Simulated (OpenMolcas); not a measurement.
## Multiconfigurational calculation for Ti³⁺

Ti³⁺, among 6 point charges of −1.1 e at 1.97 Å, trigonal antiprism (D3d), axial distortion 0.9, whose field is part of the energies. Computed at this level: state-averaged CASSCF, active space 1 electron in the shell 3d, basis ANO-RCC-VDZP, DKH2 scalar Hamiltonian, spin-orbit coupling by RASSI with atomic mean-field integrals (OpenMolcas).

### Input
```
&GATEWAY
Coord
1

Ti 0.0 0.0 0.0
Basis=ANO-RCC-VDZP
Group=XYZ
NoMove
AngMom=0.0 0.0 0.0
AMFI
XField
3 Angstrom 0
0.000000 1.492673 1.285623 -1.100000
1.292693 -0.746337 1.285623 -1.100000
1.292693 0.746337 -1.285623 -1.100000
&SEWARD
&RASSCF
FileOrb=start.orb
Symmetry=1
Spin=2
nActEl=1 0 0
Inactive=3 6
Ras2=5 0
CIRoot=5 5 1
SDav=5
CIMx=300
Iter=120 100
PrWF=0.3
OrbListing=Nothing
MaxOrb=0
>>> COPY $Project.JobIph JOB001
&RASSI
NrOfJobIphs=1 5
1 2 3 4 5
IphNames
JOB001
EJob
SpinOrbit
DIPRint=1.0
SOCoupling=1000.0
Subsets=2
Property=9
'ANGMOM' 1 'ANGMOM' 2 'ANGMOM' 3 'MLTPL  1' 1 'MLTPL  1' 2 'MLTPL  1' 3
'AMFI' 1 'AMFI' 2 'AMFI' 3
SOProperty=3
'ANGMOM' 1 'ANGMOM' 2 'ANGMOM' 3
```

The file start.orb holds starting orbitals from an earlier step. A driver script formed the levels outside the program, from RASSI's spin-orbit matrix and the active-space energies, averaged over the components of each term or state.

Command:
```bash
OMP_NUM_THREADS=1 MOLCAS_MEM=1689 MOLCAS_PROJECT=a pymolcas a.inp > a.log  # once for each step of the input, in one work folder
```

### Log (extracts)
```
--- SEWARD ---
Basis set label: TI.ANO-RCC...5S4P2D1F.

      Electronic valence basis set:
      ------------------
      Associated Effective Charge  22.000000 au
      Associated Actual Charge     22.000000 au
      Nuclear Model: Point charge

      Shell  nPrim  nBasis  Cartesian Spherical Contaminant
         s      21       5        X
         p      15       4        X
         d      10       2                 X
         f       6       1                 X
                  Relativistic Douglas-Kroll-Hess integrals:
                    - DKH order of Hamiltonian: 2
                    - DKH order of Properties : 0
                  Atomic mean-field integrals
--- RASSCF ---
Wave function specifications:
      -----------------------------

      Number of closed shell electrons          18
      Number of electrons in active shells       1
      Max number of holes in RAS1 space          0
      Max nr of electrons in RAS3 space          0
      Number of inactive orbitals                9
      Number of active orbitals                  5
      Number of secondary orbitals              20
      Spin quantum number                      0.5
      State symmetry                             1
Orbital specifications:
      -----------------------

      Symmetry species                           1   2
                                                ag  au
      Frozen orbitals                            0   0
      Inactive orbitals                          3   6
      Active orbitals                            5   0
      RAS1 orbitals                              0   0
      RAS2 orbitals                              5   0
      RAS3 orbitals                              0   0
      Secondary orbitals                         7  13
      Deleted orbitals                           0   0
      Number of basis functions                 15  19
      Number of CSFs                             5
      Number of root(s) required                 5
      Iter CI   SX   CI       RASSCF       Energy    max ROT     max BLB   max BLB  Level Ln srch  Step   QN
          iter iter root      energy       change     param      element    value   shift minimum  type update
 Nr of preliminary CI iterations:   1
        1   1    7    0  -856.32251927    0.00E+00  -1.95E-01*   6  12 2 -2.45E-01*  0.36   0.00    SX    NO
        2   1    6    0  -856.39900820   -7.65E-02* -2.27E-02    4  10 2  5.28E-02*  0.47   0.00    SX    NO
        3   1    6    0  -856.40086823   -1.86E-03*  8.57E-03    4  10 2  6.78E-03*  0.46   0.00    SX    NO
        4   1    5    0  -856.40098618   -1.18E-04* -2.08E-03    4  10 2  2.45E-03*  0.47   0.00    SX    NO
        5   1    5    0  -856.40099524   -9.05E-06* -8.16E-04    4  10 2  6.24E-04*  0.47   1.39    QN   YES
        6   1    4    0  -856.40099604   -8.09E-07*  8.62E-05    4   7 2 -3.15E-05   0.47   1.01    QN   YES
        7   1    3    0  -856.40099605   -2.86E-09  -5.23E-05    6  12 2 -1.14E-05   0.47   1.53    QN   YES
      Convergence after  7 iterations
        8   1    3    0  -856.40099605   -4.57E-10  -5.23E-05    4   7 2  1.35E-06   0.47   1.53    QN   YES
      Natural orbitals and occupation numbers for root  1
      sym 1:  -0.000000  -0.000000   0.000000   0.000000   1.000000
      Natural orbitals and occupation numbers for root  2
      sym 1:   1.000000   0.000000   0.000000   0.000000   0.000000
      Natural orbitals and occupation numbers for root  3
      sym 1:   0.000000   0.000000   1.000000   0.000000   0.000000
::    RASSCF root number  1 Total energy:   -856.41462009
::    RASSCF root number  2 Total energy:   -856.41462009
::    RASSCF root number  3 Total energy:   -856.40137734
::    RASSCF root number  4 Total energy:   -856.38718137
::    RASSCF root number  5 Total energy:   -856.38718134
--- RASSI ---
SPIN-FREE ENERGIES:
  (Shifted by EMIN (a.u.) =       -856.4146200944)

 SF State       Relative EMIN(au)   Rel lowest level(eV)    D:o, cm**(-1)      L_eff

     1             0.0000000000        0.0000000000              0.0000         2.0
     2             0.0000000037        0.0000001015              0.0008         2.0
     3             0.0132427526        0.3603536560           2906.4482         2.0
     4             0.0274387229        0.7466456867           6022.1036         2.0
     5             0.0274387515        0.7466464645           6022.1099         2.0
     Dipole printing threshold changed to   1.00000000E+00
Eigenvalues of complex Hamiltonian:
   -----------------------------------
  (Shifted by EMIN (a.u.) =       -856.4146200944)

 SO State       Relative EMIN(au)   Rel lowest level(eV)    D:o, cm**(-1)     J-value

     1            -0.0005760836        0.0000000000              0.0000         1.2
     2            -0.0005760836        0.0000000000              0.0000         1.2
     3             0.0005450188        0.0305067506            246.0535         1.3
     4             0.0005450188        0.0305067506            246.0535         1.3
     5             0.0132041813        0.3749801122           3024.4186         2.0
     6             0.0132041813        0.3749801122           3024.4186         2.0
     7             0.0272559724        0.7573488281           6108.4302         1.9
     8             0.0272559724        0.7573488281           6108.4302         1.9
     9             0.0276911418        0.7691903909           6203.9389         1.8
    10             0.0276911418        0.7691903909           6203.9389         1.8
Weights of the five most important spin-orbit-free states for each spin-orbit state.

 SO State  Total energy (au)           Spin-free states, spin, and weights
 -------------------------------------------------------------------------------------------------------
    1        -0.000576       1 0.5  0.4996    2 0.5  0.4996    4 0.5  0.0004    5 0.5  0.0004    3 0.5  0.0000
    2        -0.000576       1 0.5  0.4996    2 0.5  0.4996    4 0.5  0.0004    5 0.5  0.0004    3 0.5  0.0000
    3         0.000545       2 0.5  0.4997    1 0.5  0.4997    3 0.5  0.0005    5 0.5  0.0001    4 0.5  0.0001
    4         0.000545       2 0.5  0.4997    1 0.5  0.4997    3 0.5  0.0005    5 0.5  0.0001    4 0.5  0.0001
    5         0.013204       3 0.5  0.9963    4 0.5  0.0016    5 0.5  0.0016    2 0.5  0.0003    1 0.5  0.0003
    6         0.013204       3 0.5  0.9963    4 0.5  0.0016    5 0.5  0.0016    2 0.5  0.0003    1 0.5  0.0003
    7         0.027256       4 0.5  0.4984    5 0.5  0.4983    3 0.5  0.0032    1 0.5  0.0001    2 0.5  0.0001
    8         0.027256       4 0.5  0.4984    5 0.5  0.4983    3 0.5  0.0032    1 0.5  0.0001    2 0.5  0.0001
    9         0.027691       5 0.5  0.4997    4 0.5  0.4996    2 0.5  0.0004    1 0.5  0.0004    3 0.5  0.0000
   10         0.027691       5 0.5  0.4997    4 0.5  0.4996    2 0.5  0.0004    1 0.5  0.0004    3 0.5  0.0000
 -------------------------------------------------------------------------------------------------------
```

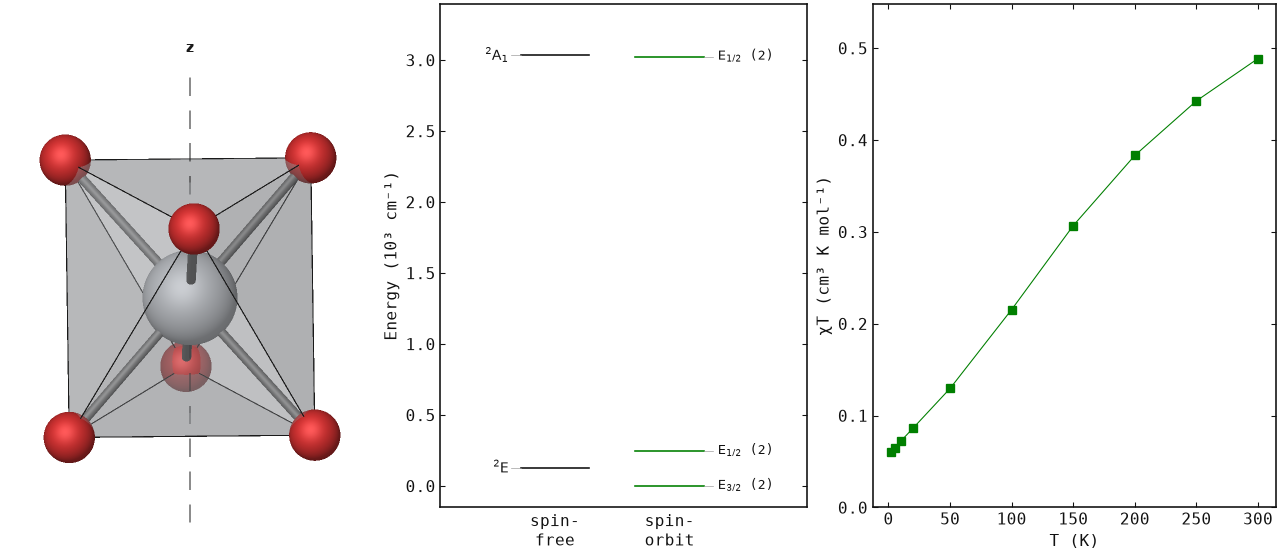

*Ti³⁺ (3d) among 6 point charges of −1.1 e at 1.97 Å, arranged as: trigonal antiprism (D3d), axial distortion 0.9, with its levels and susceptibility. Labels give the representation in O, Td, D4 or D3 as the site allows (double group for half-integer spin) where it could be assigned and, in brackets, the degeneracy; spin-free states, where drawn, share the zero of the spin-orbit levels. Powder susceptibility by Van Vleck's formula.*

The ground level is E₃/₂, a Kramers doublet, 100 % from states of spin multiplicity 2. Its principal g values are 0.00, 0.00 and 1.36, easy-axis. The next level lies at 246 cm⁻¹ (E₁/₂). The lowest spin-free state is ²E, from the free-ion D term; of the same spin there follows at 2,910 cm⁻¹ (²A₁) above it. χT is 0.0608 cm³ K mol⁻¹ at 2 K and 0.489 at 300 K, an effective moment of 1.98 μB.

### Key numbers

| quantity | value |
| --- | --- |
| outcome | converged |
| energy of the lowest spin-free term | −856.41462 hartree |
| energy of the lowest spin-orbit level | −856.41520 hartree |
| largest spread among components of a term | 0.0 cm⁻¹ |
| hardware | 1 thread of Arm Neoverse V1, 24 GiB of memory available, shared host |
| wall time | 1.6 s |
| peak memory | 0.35 GiB |

### Notes

Caveats: point charges lack covalency, field too small at true ligand charges.
